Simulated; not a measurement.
# Co: which moments are parallel?

Co, trigonal, space group P3̄m1 (No. 164). Collinear spins, LDA. Arrows show the moments; their direction in space is only a way to draw them. Thin lines mark a cell that repeats in the calculation.

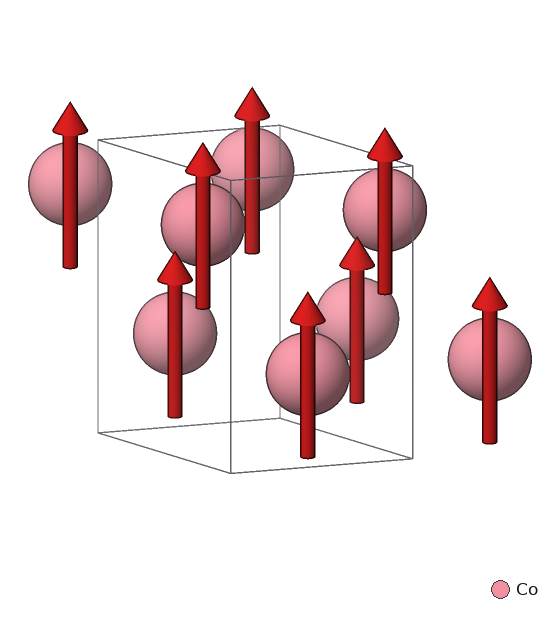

The Co atoms carry 1.62 μB each, as the program attributes them to the atoms. All Co moments point the same way: the order is ferromagnetic. One run doesn't tell whether another order has a lower energy.

The underlying crystal structure is not the ambient form of Co, or its cell was measured under non-ambient conditions.

Measured cost: 8.8 s on 2 threads of Arm Neoverse V1, shared host (SCF, LDA, spin-polarised, Co, 2 atoms, k-mesh 16×16×8, cutoff 420 eV).
